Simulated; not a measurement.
**SiC (P6_3mc): Si_i (6-fold void), q = 0**

One charge state (0) of a self-interstitial in SiC (P6_3mc), run in a cell of 108 host atoms with 1 Si put in.

Calculated with an electronic-structure code; plane-wave PAW DFT, r2SCAN; relaxation and single points of a defect supercell.

## (1) Set-up

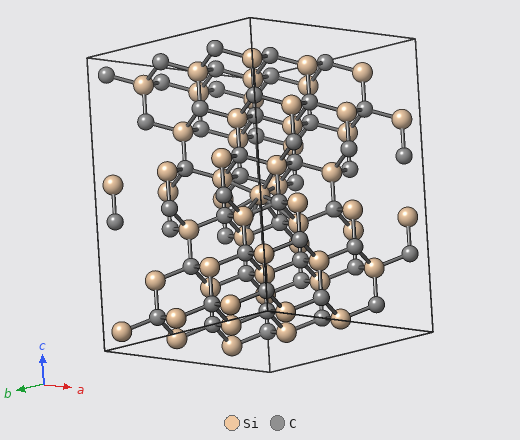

The starting structure, seen from a free direction (silicon light orange, carbon grey).

The cell holds 109 atoms: 55 Si and 54 C. Cell: a = 9.236 Å, b = 9.236 Å, c = 15.108 Å, α = 90.0°, β = 90.0°, γ = 120.0°. It derives from SiC (space group P6_3mc). Nearest the centre at fractional (0.111, 0.222, 0.437): Si109 at 0.00 Å, Si5 at 2.01 Å, Si53 at 2.01 Å, Si17 at 2.01 Å, C8 at 2.01 Å, C56 at 2.01 Å, C20 at 2.01 Å, Si74 at 2.37 Å.

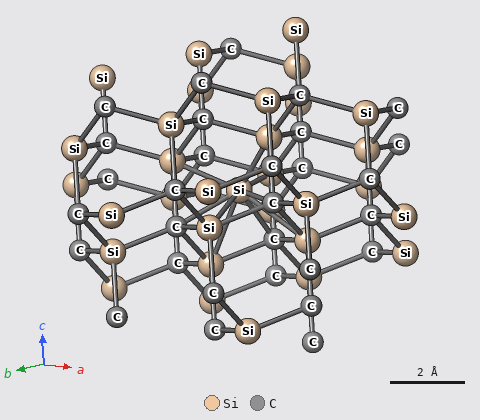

The atoms within 5 Å of the centre.

Screening for the image-charge correction: ε∞ = (7.09, 7.09, 7.35), ε0 = (10.43, 10.43, 10.95), computed on the host (DFPT, PBEsol, on the r2SCAN cell), and a cell off the functional's own equilibrium shifts the ionic part.

The cell's shortest repeat is 9.2 Å.

## (2) Relaxing the atoms, r2SCAN

Each atom starts 0.05 Å or so off its site in a random direction: a symmetric start keeps its symmetry, and would miss off-centre moves and Jahn–Teller distortions. Forces are taken at one point at (¼, ¼, ¼).

The input, q0.relax/input.yaml:

```yaml
crystal:
  lattice:
    - [3.07866498, 0.0, 0.0]
    - [-1.53933249, 2.66620208, 0.0]
    - [0.0, 0.0, 15.1078644]
  atoms:
    - { symbol: Si, position: [0.33333333, 0.66666667, 0.8329854] }
    - { symbol: Si, position: [0.66666667, 0.33333333, 0.3329854] }
    - { symbol: Si, position: [0.66666667, 0.33333333, 0.66650102] }
    - { symbol: Si, position: [0.33333333, 0.66666667, 0.16650102] }
    - { symbol: Si, position: [0.0, 0.0, 0.49972248] }
    - { symbol: Si, position: [0.0, 0.0, 0.99972248] }
    - { symbol: C, position: [0.0, 0.0, 0.87436694] }
    - { symbol: C, position: [0.0, 0.0, 0.37436694] }
    - { symbol: C, position: [0.33333333, 0.66666667, 0.70799668] }
    - { symbol: C, position: [0.66666667, 0.33333333, 0.20799668] }
    - { symbol: C, position: [0.66666667, 0.33333333, 0.54152848] }
    - { symbol: C, position: [0.33333333, 0.66666667, 0.04152848] }
  supercell: [3, 3, 1]
  defects:
    - { interstitial: { symbol: Si, position: [0.111111, 0.222222, 0.437048] } }
basis:
  ecutwfc: 500
  xc_grid: 2
hamiltonian:
  xc: r2scan
  pseudopotentials: { kind: paw, paw: { folder: soft_1 } }
kpoints:
  mp_grid: { grid: [1, 1, 1], shift: [0.25, 0.25, 0.25] }
scf:
  occupations: { method: fixed }
  max_iter: 80
output:
  forces: true
  charged_corrections:
    epsilon: [7.09, 7.09, 7.35]
    static_epsilon: [10.43, 10.43, 10.95]
relax:
  f_tol: 0.02
  max_steps: 80
  random_displacement: { amplitude: 0.05, seed: 5207 }
checkpoint:
  write: "../q0.relax.run"
  compress: false
  write_wavefunctions: true
  write_every: 100000
```

Started as:

```sh
$ dft run input.yaml --threads 4 --pin off --max-ram 15073MiB --backend cpu --events-out ev --progress --plain --runs-dir out
```

Numbers of over 12 decimals in the logs are rounded to 6 here.

Output:

```text
[... repeated set-up lines and file paths are left out, and long positions are rounded to six places ...]
Engine: dft, aarch64-unknown-linux-gnu
Pseudopotentials: kind: paw
Pseudopotential: Si, paw, valence charge 4, recommended cutoff 500 eV (meta_gga), soft_1/Si.paw
Pseudopotential: C, paw, valence charge 4, recommended cutoff 500 eV (meta_gga), soft_1/C.paw
Functional definition: r2SCAN
  parameter k0 = 0.174
  parameter k1 = 0.065
  parameter a1 = 4.9479
  exchange = r2scan_x(k0 = k0, k1 = k1, a1 = a1)
  correlation = r2scan_c
Crystal: 109 atoms, lattice volume = 1116.095 Å³
Basis set: ecut = 500 eV, 28399 PW (Γ), exchange–correlation on 144×144×240 points (8 copies of the dense FFT grid, shifted against one another)
Bands: 327, of which v1, the nominal top of the filled ones, is band 218 counted from 1 (217 counted from 0)
Symmetry: 1 space group operations
k-points: 1
Non-local potential: Si, projectors of the file, l = 0: 2, l = 1: 2, l = 2: 1
Non-local potential: C, projectors of the file, l = 0: 2, l = 1: 2, l = 2: 1
PAW form: soft (Blöchl's): semilocal exchange-correlation on the pseudo side does not see the compensation charge
PAW frozen core: Si, regenerated for the run's functional (the file was generated under x = pbe(κ = 0.804, μ = 0.219515), c = pbe(β = 0.066725))
PAW frozen core: C, regenerated for the run's functional (the file was generated under x = pbe(κ = 0.804, μ = 0.219515), c = pbe(β = 0.066725))
PAW one-centre angular grid: Si, 302 points (default); XC on 160 Gauss nodes
PAW one-centre angular grid: C, 302 points (default); XC on 219 of its mesh's 2255 points in the sphere
Initial density: superposition of atomic densities (chi_scale 0.1, normalization cell, long waves kept (reshape's long-wave potential 0.13 eV rms))
Initial wavefunctions: pseudopotential atomic-orbital guess
Functional: x = r2scan, c = r2scan; τ floored in thin density (d = 2e-4 eV/Å³)
SCF iter   1: F=—  HF=-48814.060551 eV  |F-HF|=—  |Δ(HF+E_count)|=         —  Δρ=1.32e-1  dr2=2.42e2  dr2_τ=2.75e1  ethr=3.10e-3  ⟨swp⟩=5.0  Hψ=1125  notcnv=0  defer=106
preconditioner: auto → Resta (q_TF=auto, 2.333 Å⁻¹)  ε∞=3.9  [insulator: Δε(μ)=0.302 eV  Ē_g=13.632 eV  n_scr=244 (ndim 8)  ℏωp=23.2 eV  f_vac=0.000  ε∞_Penn≈3.9]
SCF iter   2: F=—  HF=-48754.713612 eV  |F-HF|=—  |Δ(HF+E_count)|=    5.93e1  Δρ=4.84e-2  dr2=2.58e1  dr2_τ=2.75e0  ethr=3.10e-3  ⟨swp⟩=3.0  Hψ=682  notcnv=0  defer=106
SCF iter   3: F=—  HF=-48756.314833 eV  |F-HF|=—  |Δ(HF+E_count)|=    1.60e0  Δρ=2.06e-2  dr2=6.15e0  dr2_τ=1.42e-1  ethr=3.10e-3  ⟨swp⟩=4.0  Hψ=444  notcnv=0  defer=106
SCF iter   4: F=—  HF=-48756.592489 eV  |F-HF|=—  |Δ(HF+E_count)|=   2.78e-1  Δρ=8.75e-3  dr2=2.40e0  dr2_τ=5.16e-2  ethr=1.41e-3  ⟨swp⟩=3.0  Hψ=347  notcnv=0  defer=107
SCF iter   5: F=—  HF=-48756.491716 eV  |F-HF|=—  |Δ(HF+E_count)|=   1.01e-1  Δρ=2.70e-3  dr2=4.99e-1  dr2_τ=3.34e-3  ethr=5.50e-4  ⟨swp⟩=3.0  Hψ=341  notcnv=0  defer=107
SCF iter   6: F=—  HF=-48756.455247 eV  |F-HF|=—  |Δ(HF+E_count)|=   3.65e-2  Δρ=1.59e-3  dr2=5.43e-2  dr2_τ=9.79e-4  ethr=1.14e-4  ⟨swp⟩=4.0  Hψ=230  notcnv=0  defer=107
SCF iter   7: F=—  HF=-48756.454100 eV  |F-HF|=—  |Δ(HF+E_count)|=   1.15e-3  Δρ=5.24e-4  dr2=7.32e-3  dr2_τ=1.94e-4  ethr=1.24e-5  ⟨swp⟩=4.0  Hψ=394  notcnv=0  defer=107
SCF iter   8: F=—  HF=-48756.453631 eV  |F-HF|=—  |Δ(HF+E_count)|=   4.69e-4  Δρ=1.69e-4  dr2=1.17e-3  dr2_τ=3.14e-5  ethr=1.68e-6  ⟨swp⟩=3.0  Hψ=549  notcnv=0  defer=107
SCF iter   9: F=—  HF=-48756.453577 eV  |F-HF|=—  |Δ(HF+E_count)|=   5.40e-5  Δρ=5.09e-5  dr2=6.82e-5  dr2_τ=2.00e-6  ethr=2.68e-7  ⟨swp⟩=3.0  Hψ=345  notcnv=0  defer=107
SCF iter  10: F=-48756.453571 eV  HF=-48756.453574 eV  |F-HF|=3.32e-6  |Δ(HF+E_count)|=   2.56e-6  Δρ=1.57e-5  dr2=5.36e-6  dr2_τ=3.12e-7  ethr=2.29e-9  ⟨swp⟩=4.0  Hψ=1155  notcnv=0
SCF 1 converged in 10 iterations: F = -48756.453571 eV  dr2 = 5.36e-6
  greatest PAW one-centre occupation: 0.792 electrons in one spin orbital (limit 2), on the Si atom at site 108 (counted from 0), in its partial waves of l = 0
relax step   1: F+E_penalty+E_count = -48756.45357075 eV  Δ(F+E_penalty+E_count) = +0.000e0 eV  max|allowed force component| = 6.572e0 eV/Å  Δτ_max = 0.0000 Å  (10 SCF iters, dr2 threshold 1.00e-5 eV, accepted)
[... the SCF cycles and remarks between the steps are left out from here to the last step ...]
relax step   2: F+E_penalty+E_count = -48762.49190559 eV  Δ(F+E_penalty+E_count) = -6.038e0 eV  max|allowed force component| = 3.269e0 eV/Å  Δτ_max = 0.1376 Å  (7 SCF iters, dr2 threshold 1.00e-4 eV, accepted)
relax step   3: F+E_penalty+E_count = -48764.54950485 eV  Δ(F+E_penalty+E_count) = -2.058e0 eV  max|allowed force component| = 1.079e0 eV/Å  Δτ_max = 0.2000 Å  (6 SCF iters, dr2 threshold 1.00e-4 eV, accepted)
relax step   4: F+E_penalty+E_count = -48764.83730085 eV  Δ(F+E_penalty+E_count) = -2.878e-1 eV  max|allowed force component| = 9.129e-1 eV/Å  Δτ_max = 0.2000 Å  (5 SCF iters, dr2 threshold 1.00e-4 eV, accepted)
relax step   5: F+E_penalty+E_count = -48764.90084711 eV  Δ(F+E_penalty+E_count) = -6.355e-2 eV  max|allowed force component| = 1.039e-1 eV/Å  Δτ_max = 0.0523 Å  (4 SCF iters, dr2 threshold 9.09e-5 eV, accepted)
relax step   6: F+E_penalty+E_count = -48764.90496831 eV  Δ(F+E_penalty+E_count) = -4.121e-3 eV  max|allowed force component| = 4.054e-2 eV/Å  Δτ_max = 0.0085 Å  (6 SCF iters, dr2 threshold 6.74e-7 eV, accepted)
relax step   7: F+E_penalty+E_count = -48764.90565697 eV  Δ(F+E_penalty+E_count) = -6.887e-4 eV  max|allowed force component| = 2.001e-2 eV/Å  Δτ_max = 0.0040 Å  (6 SCF iters, accepted)
SCF iter   1: F=—  HF=-48764.906240 eV  |F-HF|=—  |Δ(HF+E_count)|=         —  Δρ=7.52e-5  dr2=9.05e-5  dr2_τ=3.14e-5  ethr=1.71e-7  ⟨swp⟩=5.0  Hψ=624  notcnv=0  defer=107
SCF iter   2: F=—  HF=-48764.905784 eV  |F-HF|=—  |Δ(HF+E_count)|=   4.55e-4  Δρ=3.83e-5  dr2=1.76e-5  dr2_τ=2.09e-7  ethr=2.08e-8  ⟨swp⟩=3.0  Hψ=553  notcnv=0  defer=105
SCF iter   3: F=—  HF=-48764.905785 eV  |F-HF|=—  |Δ(HF+E_count)|=   2.32e-7  Δρ=1.29e-5  dr2=4.18e-6  dr2_τ=5.85e-8  ethr=4.03e-9  ⟨swp⟩=2.0  Hψ=440  notcnv=0  defer=105
SCF iter   4: F=—  HF=-48764.905784 eV  |F-HF|=—  |Δ(HF+E_count)|=   6.24e-8  Δρ=4.05e-6  dr2=2.65e-7  dr2_τ=6.81e-9  ethr=9.59e-10  ⟨swp⟩=2.0  Hψ=297  notcnv=0  defer=105
SCF iter   5: F=-48764.905785 eV  HF=-48764.905785 eV  |F-HF|=1.47e-8  |Δ(HF+E_count)|=   5.22e-8  Δρ=1.25e-6  dr2=3.66e-8  dr2_τ=8.51e-10  ethr=2.29e-11  ⟨swp⟩=5.0  Hψ=1082  notcnv=0
SCF 8 converged in 5 iterations: F = -48764.905785 eV  dr2 = 3.66e-8
relax step   8: F+E_penalty+E_count = -48764.90578452 eV  Δ(F+E_penalty+E_count) = -1.276e-4 eV  max|allowed force component| = 1.280e-2 eV/Å  Δτ_max = 0.0017 Å  (5 SCF iters, accepted)
NSCF: frozen V_eff on 1 k-points
the band table was solved once a step of the walk had ended and its energy, with any forces and stress, was formed, with the checks that follow a solve (1753 applications of the Hamiltonian). They found nothing against the state; [...]
iter 1 solved again at ethr=8.36e-12 eV; its pass at ethr=3.10e-3 eV (dr2=3.65e-8 eV) is discarded
SCF iter   1: F=—  HF=-48764.905785 eV  |F-HF|=—  |Δ(HF+E_count)|=         —  Δρ=1.25e-6  dr2=3.66e-8  dr2_τ=8.51e-10  ethr=8.36e-12  ⟨swp⟩=1.0  Hψ=911  notcnv=0
SCF iter   2: F=-48764.905785 eV  HF=-48764.905785 eV  |F-HF|=2.71e-9  |Δ(HF+E_count)|=   2.51e-9  Δρ=7.50e-7  dr2=6.06e-9  dr2_τ=1.27e-10  ethr=8.36e-12  ⟨swp⟩=3.0  Hψ=713  notcnv=0
SCF 9 converged in 2 iterations: F = -48764.905785 eV  dr2 = 6.06e-9
NSCF: frozen V_eff on 1 k-points
the band table was solved once a step of the walk had ended and its energy, with any forces and stress, was formed, with the checks that follow a solve (1066 applications of the Hamiltonian). They found nothing against the state; [...]
SCF converged after 2 iterations
Free energy (F): -48764.905785 eV
Harris-Foulkes:  -48764.905785 eV  (|F-HF|=2.71e-9)
Internal energy: -48764.905785 eV  (E = F + TS)
E sigma→0 (E₀):  -48764.905785 eV
Fermi energy:    12.094052 eV
--- Per-component energies (eV) ---
  E_band       = 1435.322830
  E_kinetic    = 7280.954914
  E_local      = -5095.339025  (includes V_loc(G=0)·N_el)
  E_nonlocal   = 2404.596215
  E_hartree    = 1740.814711
  E_xc         = -5540.911887
  E_vxc        = -6429.350568  (∫ρ·V_xc dr)
  E_paw        = -33993.212555  (= ΣΔE_a)
  E_vpaw       = -506.839513  (= ΣTr[D̂ρ^β])
  E_aug_tail   = 0.000814  (compensation charges beyond the density's cutoff)
  E_vtau       = 299.670563  (kinetic-family band-sum trace: ∫τ·v_τ [+ j·A + Jᵃ·Aᵃ] dr)
  E_ewald      = -15556.267362
  E_core_change = -5.541610  (= ΣΔE_core)
  E_smearing   = -0.000000  (= −TS)
  E_closure    = -0.000000  (closes the sum)
  Σ components = -48764.905785   (vs F -48764.905785, Δ=0.00e0)
--- Forces (eV/Å), atoms counted from 1 ---
  atom   1  Si    -0.00061738     0.00003727    -0.00184574
  atom   2  Si    -0.00484301     0.00135980     0.00149915
  [... 2 atoms left out ...]
  atom   5  Si     0.00008967    -0.00941680    -0.00058767
  [... 2 atoms left out ...]
  atom   8  C      0.00599809    -0.00057815     0.00120089
  [... 5 atoms left out ...]
  atom  14  Si    -0.01279392     0.00376756    -0.00479399
  [... 2 atoms left out ...]
  atom  17  Si    -0.00305964     0.00151717     0.00082519
  [... 2 atoms left out ...]
  atom  20  C      0.00297936    -0.00225285    -0.00185808
  [... 32 atoms left out ...]
  atom  53  Si     0.00711671     0.00366384    -0.00265880
  [... 2 atoms left out ...]
  atom  56  C      0.00345101    -0.00454586     0.00218063
  [... 17 atoms left out ...]
  atom  74  Si    -0.00774205     0.00844193    -0.00359096
  [... 34 atoms left out ...]
  atom 109  Si    -0.00184365     0.00176568     0.00111254
  max |Σ_I F_I| component: 1.72e-2 eV/Å
--- Band table (eV) ---
  k-point 0: bands = ["-7.1428", "-6.2099", "-6.0162", "-5.9048", [... 319 left out ...] "18.2371", "18.2926", "18.3050", "18.3305"]
--- Relaxed structure (8 steps of the walk, 8 accepted, 0 SCFs on fresh bases) ---
  F+E_penalty+E_count = -48764.90578452 eV   max|allowed force component| = 1.280e-2 eV/Å
  atoms:
    - { symbol: Si, position: [0.112690, 0.221344, 0.834325] }
    - { symbol: Si, position: [0.230352, 0.098506, 0.322793] }
    [... 2 atoms left out ...]
    - { symbol: Si, position: [-0.003053, -0.000657, 0.507769] }
    [... 2 atoms left out ...]
    - { symbol: C, position: [-0.004234, 0.000585, 0.372679] }
    [... 5 atoms left out ...]
    - { symbol: Si, position: [0.228550, 0.466293, 0.323793] }
    [... 2 atoms left out ...]
    - { symbol: Si, position: [-0.001639, 0.332899, 0.508347] }
    [... 2 atoms left out ...]
    - { symbol: C, position: [-0.002368, 0.333590, 0.372579] }
    [... 32 atoms left out ...]
    - { symbol: Si, position: [0.332579, 0.334571, 0.507628] }
    [... 2 atoms left out ...]
    - { symbol: C, position: [0.329405, 0.334122, 0.372557] }
    [... 17 atoms left out ...]
    - { symbol: Si, position: [0.865222, 0.102355, 0.323884] }
    [... 34 atoms left out ...]
    - { symbol: Si, position: [0.108855, 0.222250, 0.410035] }
```

Run time: 3.9 min. Hardware: 4 threads of Arm Neoverse V2, shared host; peak memory 2.9 GiB; 15 min of CPU time.

Relaxation path:

```tsv
step	energy less that of the first step (eV)	largest force component (eV/Å)
1	0.0000	6.5718
2	-6.0383	3.2689
3	-8.0959	1.0794
4	-8.3837	0.9129
5	-8.4473	0.1039
6	-8.4514	0.0405
7	-8.4521	0.0200
8	-8.4522	0.0128
```

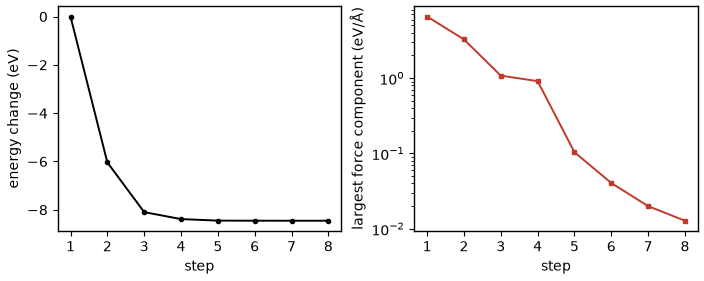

Energy and largest force along the relaxation.

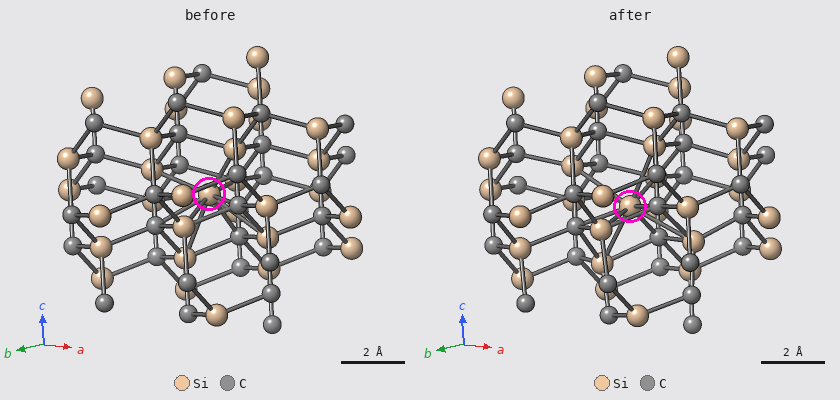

Before and after: the atoms that start within 5 Å of the centre. Si109, which moves most, is ringed if it is among them.

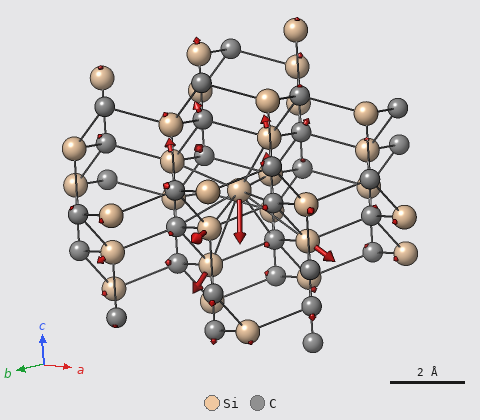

Displacements in the relaxation from the typed sites near the centre, exaggerated, the mean shift taken out; the longest in the cell stands for 0.41 Å.

The atoms that moved most (Å, from the sites as typed, ahead of the random displacement, the mean shift of all atoms taken out):

```tsv
atom	dx	dy	dz	length
Si109	-0.020	0.003	-0.408	0.409
Si74	-0.177	-0.067	-0.138	0.234
Si14	-0.042	0.177	-0.139	0.229
Si2	0.134	-0.098	-0.154	0.227
Si17	-0.012	-0.001	0.130	0.131
Si5	-0.024	-0.003	0.121	0.124
Si53	-0.012	0.013	0.119	0.121
C83	-0.061	-0.031	0.085	0.109
```

The largest force component ends at 0.0128 eV/Å, within the tolerance of 0.02 eV/Å. The energy fell by 8.45 eV, counted from the randomly displaced start.

Neighbours of Si109 at the end:

```tsv
atom	distance (Å)
C56	1.853
C8	1.861
C20	1.868
Si17	2.310
Si5	2.315
Si53	2.319
Si74	2.343
Si14	2.347
Si2	2.363
```

(Part 1 of 2 ends here.)

[Logs are printed without paths, hosts, clocks, repeated set-up lines and the standing remarks that a program may print on its own settings, such as how far it seeks lower states.]

[Hosts, paths, dates, database ids (printed as entryN), source tags and the programs' standing remarks are cut or masked in the printed files.]

[A defect's name tells the site on which it was built; relaxed atoms can leave that site.]

[For some hosts the program warned that the k-mesh of the response run may be too coarse for force constants and the static dielectric constant; such warnings are not shown here.]
